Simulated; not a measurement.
# The crystal structure of MgS

Niningerite (MgS) (space group Fm3̄m, No. 225), with a = 5.230 Å. The picture shows the structure after relaxing cell and atoms with PBE.

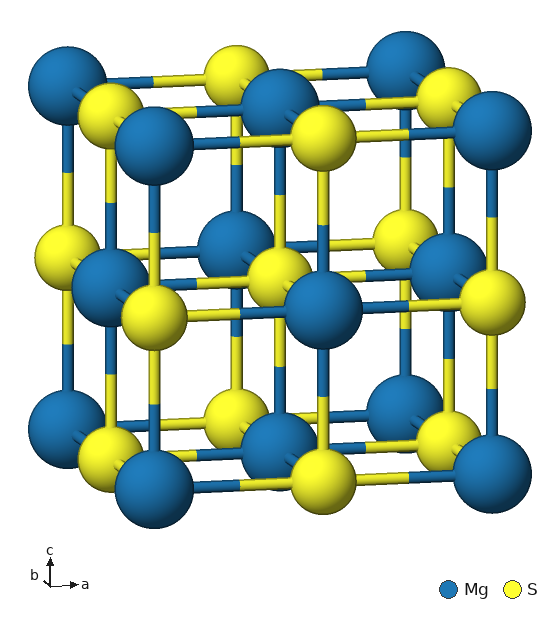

An atom on a face belongs half to this cell, one on an edge a quarter and one at a corner an eighth, since the neighbouring cells share it. That gives:

```
element        place  drawn  share of each  atoms
     Mg  at a corner      8            1/8      1
     Mg    on a face      6            1/2      3
      S   on an edge     12            1/4      3
      S       inside      1              1      1
```

So the cell holds 4 Mg and 4 S, which is four formula units of MgS.

Its volume is 143.03 Å³ and the atoms in it weigh 225.46 u, so the density is 225.46 × 1.6605 / 143.03 = 2.62 g/cm³.

The run (cell relaxation, PBE, MgS, 2 atoms, k-mesh 8×8×8, cutoff 420 eV) took 0.88 s on 4 threads of Arm Neoverse V1, shared host.
